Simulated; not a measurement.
**Run report: CH6InN, nudged elastic band**

- system: CH6InN
- method: RKS PBE0-D4/def2-SVP

Some settings of this run were made unusual or wrong on purpose. Figures and captions count atoms from 1; the log counts them from 0 in places.

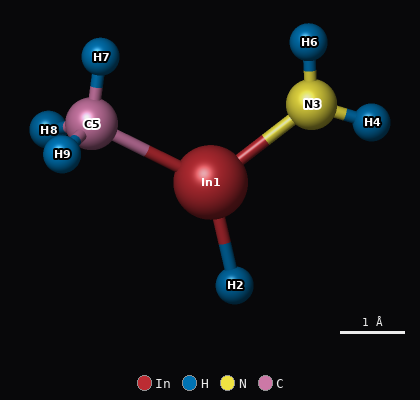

**Figure 1.** The input geometry (ball-and-stick view, seen at a tilt; atoms are numbered from 1 in the order of the input). Sticks mark near contacts. Bond lengths as drawn: C–H 1.09 Å, C–In 2.14 Å, H–In 1.72 Å, H–N 1.01 Å and In–N 2.01 Å.

## Input
```yaml
crystal:
  periodic: [false, false, false]
  atoms:
    - {symbol: In, position_ang: [-0.408499, -0.687193, -0.271967]}
    - {symbol: H, position_ang: [-1.134157, -2.182437, -0.703402]}
    - {symbol: N, position_ang: [-1.131732, 0.903419, -1.273520]}
    - {symbol: H, position_ang: [-1.855689, 0.856608, -1.970708]}
    - {symbol: C, position_ang: [1.132369, -0.240854, 1.150349]}
    - {symbol: H, position_ang: [-0.817313, 1.850116, -1.140719]}
    - {symbol: H, position_ang: [1.352312, 0.827002, 1.149743]}
    - {symbol: H, position_ang: [0.818970, -0.536685, 2.153076]}
    - {symbol: H, position_ang: [2.043639, -0.789978, 0.907147]}
basis:
  gaussian: {orbitals: def2-SVP}
hamiltonian: {xc: pbe0, dispersion: d4}
neb:
  images: 5
  climbing: true
  max_iterations: 30
  initial_path: idpp
  f_tol: 2.0
  final_atoms:
    - {symbol: In, position_ang: [-0.103483, 0.816174, -0.023365]}
    - {symbol: H, position_ang: [-1.148952, -1.831642, -1.334101]}
    - {symbol: N, position_ang: [-1.397104, 1.413674, -1.271662]}
    - {symbol: H, position_ang: [-1.442306, -1.181565, -1.570137]}
    - {symbol: C, position_ang: [1.223517, -0.266232, 1.210421]}
    - {symbol: H, position_ang: [-1.493672, 2.430598, -1.274161]}
    - {symbol: H, position_ang: [2.228742, 0.147781, 1.131918]}
    - {symbol: H, position_ang: [0.893586, -0.221661, 2.248186]}
    - {symbol: H, position_ang: [1.239570, -1.307125, 0.882900]}
```

Run as:
```bash
dft run in.yaml --threads 4 --pin off --events-out ev --progress --plain --max-ram 9574MiB
```

## What the program printed
```
Functional definition: PBE0
  name "PBE0"
  cite "Adamo & Barone, J. Chem. Phys. 110, 6158 (1999) doi:10.1063/1.478522"
  cite "Perdew, Burke & Ernzerhof, Phys. Rev. Lett. 77, 3865 (1996) doi:10.1103/PhysRevLett.77.3865"
  parent pbe
  parameter a = 0.25
  parameter kappa = 0.804
  parameter beta = 0.06672455060314922
  exchange = (1 - a)*pbe_x(kappa = kappa, mu = beta*pi^2/3) + a*exact_x
  correlation = pbe_c(beta = beta)
1017 factors; integrals over basis functions are off by at most 3.8e-4 eV
mean field evaluation 1: about -7782.1348 eV, gradient 6.9e1 eV
mean field evaluation 2: about -7751.6033 eV, gradient 1.2e2 eV
mean field evaluation 4: about -7792.8556 eV, gradient 8.6e0 eV
mean field evaluation 8: about -7793.0765 eV, gradient 3.0e-2 eV
mean field -7793.07645427 eV, -286.3902773574 hartree, gradient 7.9e-5 eV, S^2 0.000000; 0 other end points of the search recorded, 0 dependent functions left out
the calculation of the forces begins
reference -7793.07648897 eV, -286.3902786328 hartree; 20, 20 occupied and 64, 64 virtual orbitals, 1017 factors
1019 factors; integrals over basis functions are off by at most 5.6e-4 eV
mean field evaluation 16: about -7775.7509 eV, gradient 7.7e1 eV
mean field evaluation 32: about -7790.5011 eV, gradient 2.4e-5 eV
mean field -7790.50105180 eV, -286.2956330624 hartree, gradient 2.4e-5 eV, S^2 0.000000; 0 other end points of the search recorded, 0 dependent functions left out
[... from here on the field's lines of each further geometry are left out, up to the last ...]
NEB iter   1: max|band force component| = 3.768e0 eV/Å  barrier→ = 5.8303 eV  barrier← = 3.2614 eV  Δτ_max = 0.2000 Å  (186 SCF iters)
NEB iter   2: max|band force component| = 2.883e0 eV/Å  barrier→ = 4.7538 eV  barrier← = 2.1849 eV  Δτ_max = 0.2000 Å  (153 SCF iters)
NEB iter   3: max|band force component| = 9.529e0 eV/Å  barrier→ = 3.7920 eV  barrier← = 1.2231 eV  Δτ_max = 0.1004 Å  (146 SCF iters)
NEB iter   4: max|band force component| = 2.459e0 eV/Å  barrier→ = 3.4212 eV  barrier← = 0.8523 eV  Δτ_max = 0.2000 Å  (143 SCF iters)
NEB iter   5: max|band force component| = 2.713e0 eV/Å  barrier→ = 2.9486 eV  barrier← = 0.3797 eV  Δτ_max = 0.1005 Å  (148 SCF iters)
the calculation of the forces begins
reference -7790.47824216 eV, -286.2947948235 hartree; 20, 20 occupied and 64, 64 virtual orbitals, 1019 factors
1019 factors; integrals over basis functions are off by at most 4.6e-4 eV
mean field evaluation 384: about -7790.1804 eV, gradient 6.3e-5 eV
mean field -7790.18037688 eV, -286.2838484763 hartree, gradient 1.8e-5 eV, S^2 0.000000; 1 other end points of the search recorded, 0 dependent functions left out
the calculation of the forces begins
reference -7790.18041007 eV, -286.2838496962 hartree; 20, 20 occupied and 64, 64 virtual orbitals, 1019 factors
NEB iter   6: max|band force component| = 1.714e0 eV/Å  barrier→ = 2.8780 eV  barrier← = 0.3091 eV  CI = image 4  Δτ_max = 0.0000 Å  (280 SCF iters)
```

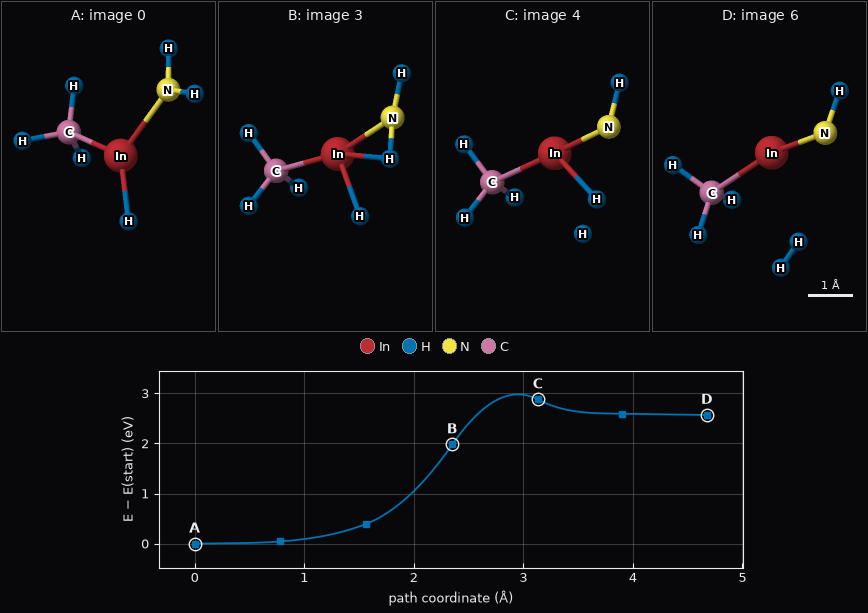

**Figure 2.** Images of the last band (counted from 0; ball-and-stick, seen at a tilt) above the energy along the path; the line is a cubic interpolation that uses the forces. The highest image is number 4, 2.878 eV above the start and 0.309 eV above the end (the climbing image); the end lies 2.569 eV above the start. The path is 4.68 Å long. The band converged in 6 iterations. The end points carry forces over 0.1 eV/Å, so they aren't fully relaxed minima and the barriers are approximate.

```
Total energy: -7790.31017553 eV, -286.2886184890 hartree
Atom 0 at    -0.189122     0.427120    -0.009494 Å, force    -0.206498     0.419064    -0.183644 eV/Å
Atom 1 at    -1.284434    -1.321684    -1.470077 Å, force    -0.346063     1.033982    -0.437804 eV/Å
Atom 2 at    -1.536814     1.172665    -1.197537 Å, force     0.174718     0.511671     0.297294 eV/Å
Atom 3 at    -1.536872    -0.505210    -1.671662 Å, force     0.328418    -1.547912     0.321419 eV/Å
Atom 4 at     1.347162    -0.399171     1.209524 Å, force    -0.033093    -0.015490     0.024452 eV/Å
Atom 5 at    -1.649445     2.201112    -1.116884 Å, force     0.055709    -0.315033    -0.018504 eV/Å
Atom 6 at     2.111678     0.381432     1.339633 Å, force     0.005295    -0.046338     0.012907 eV/Å
Atom 7 at     0.937954    -0.680482     2.189233 Å, force     0.020544    -0.019147     0.005696 eV/Å
Atom 8 at     1.799792    -1.275784     0.727262 Å, force     0.000968    -0.020796    -0.021816 eV/Å
Dipole moment:     0.631375    -0.023050     0.601616 e Å
```

## The last band as extended XYZ (Å, eV, eV/Å)
```
9
Properties=species:S:1:pos:R:3:forces:R:3 image=0 energy=-7793.18813
In   -0.4085   -0.6872   -0.2720   -0.0096  -0.0791   0.0052
H    -1.1342   -2.1824   -0.7034   -0.0364  -0.0938  -0.0181
N    -1.1317    0.9034   -1.2735    0.0666  -0.1636   0.0948
H    -1.8557    0.8566   -1.9707   -0.2345   0.0037  -0.2291
C     1.1324   -0.2409    1.1503   -0.1052  -0.0482  -0.0945
H    -0.8173    1.8501   -1.1407    0.0932   0.3112   0.0332
H     1.3523    0.8270    1.1497    0.0614   0.3013  -0.0004
H     0.8190   -0.5367    2.1531   -0.0889  -0.0803   0.2786
H     2.0436   -0.7900    0.9071    0.2534  -0.1511  -0.0697
9
Properties=species:S:1:pos:R:3:forces:R:3 image=1 energy=-7793.14369
In   -0.3287   -0.5139   -0.2816    0.0182   0.0600  -0.0093
H    -0.9874   -1.9982   -0.8602   -0.0121  -0.1656   0.0052
N    -1.2879    0.9745   -1.2635    0.1181  -0.1726   0.1189
H    -1.9930    0.6959   -1.9358   -0.0515   0.1852  -0.0386
C     1.2408   -0.2934    1.1850   -0.0276   0.0402  -0.0641
H    -1.1976    1.9794   -1.1930    0.0048   0.0236  -0.0071
H     1.7402    0.6845    1.1551   -0.0486   0.0275  -0.0341
H     0.8272   -0.4485    2.1920   -0.0295   0.0073   0.0209
H     1.9863   -1.0804    1.0021    0.0283  -0.0057   0.0082
9
Properties=species:S:1:pos:R:3:forces:R:3 image=2 energy=-7792.79305
In   -0.2468   -0.2383   -0.2141   -0.2571  -0.3298  -0.2887
H    -0.9608   -1.6558   -0.9738    0.2097  -0.2222   0.2187
N    -1.4168    1.0030   -1.2981    0.6825  -0.6658   0.5647
H    -1.9954    0.3646   -1.8400   -0.2908   0.9078  -0.1985
C     1.3360   -0.3161    1.2268    0.0128   0.0722  -0.0152
H    -1.5449    1.9984   -1.3209   -0.3950   0.1867  -0.3285
H     2.0000    0.5566    1.2800   -0.0695   0.0421  -0.0511
H     0.9160   -0.5141    2.2234   -0.0203   0.0186   0.0101
H     1.9127   -1.1983    0.9168    0.1277  -0.0096   0.0884
9
Properties=species:S:1:pos:R:3:forces:R:3 image=3 energy=-7791.20752
In   -0.2184    0.0994   -0.0902   -0.3060  -1.6498  -0.5785
H    -1.0989   -1.3446   -1.2072    0.8882   0.0439   0.9070
N    -1.5643    0.9826   -1.2375    0.5344   0.0829   0.8281
H    -1.6993    0.0061   -1.6782   -0.8129   2.4880  -0.4982
C     1.3641   -0.3487    1.2247    0.1507   0.0523   0.1577
H    -1.6625    2.0049   -1.3168   -0.6334  -1.0481  -1.0182
H     2.1135    0.4462    1.3145    0.0245   0.0315   0.0483
H     0.9507   -0.5990    2.2107    0.0651  -0.0004   0.0543
H     1.8150   -1.2469    0.7799    0.0894  -0.0004   0.0994
9
Properties=species:S:1:pos:R:3:forces:R:3 image=4 energy=-7790.31014
In   -0.1891    0.4271   -0.0095   -0.2065   0.4191  -0.1836
H    -1.2844   -1.3217   -1.4701   -0.3461   1.0340  -0.4378
N    -1.5368    1.1727   -1.1975    0.1747   0.5117   0.2973
H    -1.5369   -0.5052   -1.6717    0.3284  -1.5479   0.3214
C     1.3472   -0.3992    1.2095   -0.0331  -0.0155   0.0245
H    -1.6494    2.2011   -1.1169    0.0557  -0.3150  -0.0185
H     2.1117    0.3814    1.3396    0.0053  -0.0463   0.0129
H     0.9380   -0.6805    2.1892    0.0205  -0.0191   0.0057
H     1.7998   -1.2758    0.7273    0.0010  -0.0208  -0.0218
9
Properties=species:S:1:pos:R:3:forces:R:3 image=5 energy=-7790.59563
In   -0.2477    0.6165    0.0668    0.0992   0.1178  -0.0761
H    -1.1482   -1.6694   -1.6635   -0.0176  -0.0085   0.0182
N    -1.5070    1.3819   -1.1657    0.0733   0.0341   0.1795
H    -1.5060   -0.9958   -1.7440    0.0260  -0.0194  -0.0246
C     1.2886   -0.3281    1.2096   -0.1178   0.0715   0.0903
H    -1.5678    2.3893   -0.9388   -0.0934  -0.0884  -0.0863
H     2.0179    0.4634    1.4417    0.0550  -0.0827  -0.0486
H     0.8960   -0.7268    2.1544   -0.0508  -0.0397  -0.0136
H     1.7742   -1.1310    0.6394    0.0263   0.0154  -0.0388
9
Properties=species:S:1:pos:R:3:forces:R:3 image=6 energy=-7790.61922
In   -0.2058    0.7846    0.1394    0.0972   0.0081   0.1093
H    -0.8842   -1.6389   -1.7283    0.2414  -0.4193   0.0728
N    -1.5432    1.4683   -1.0149   -0.1614  -0.1485  -0.2435
H    -1.2536   -0.9941   -1.8390   -0.2394   0.4310  -0.0657
C     1.2265   -0.3627    1.1820   -0.0584   0.0194  -0.0479
H    -1.7680    2.4442   -0.8138   -0.0843   0.2706   0.0304
H     2.1723    0.1767    1.2330    0.2615   0.1617   0.0030
H     0.8759   -0.5752    2.1918   -0.1088  -0.0573   0.2829
H     1.3801   -1.3030    0.6497    0.0522  -0.2658  -0.1413
```

## What the run reported

```csv
quantity,value
outcome,converged
"highest image above the start",2.878 eV
"highest image above the end",0.309 eV
dipole moment (one image of the band),4.19 D
hardware,"4 threads of Arm Neoverse V1, 23 GiB of memory available, shared host"
wall time,39 s (CPU time 2.3 min)
peak memory,0.42 GiB
```

A setting was made wrong on purpose: tolerance too loose. The run converged all the same; its numbers are those of the faulty input and shouldn't be used.
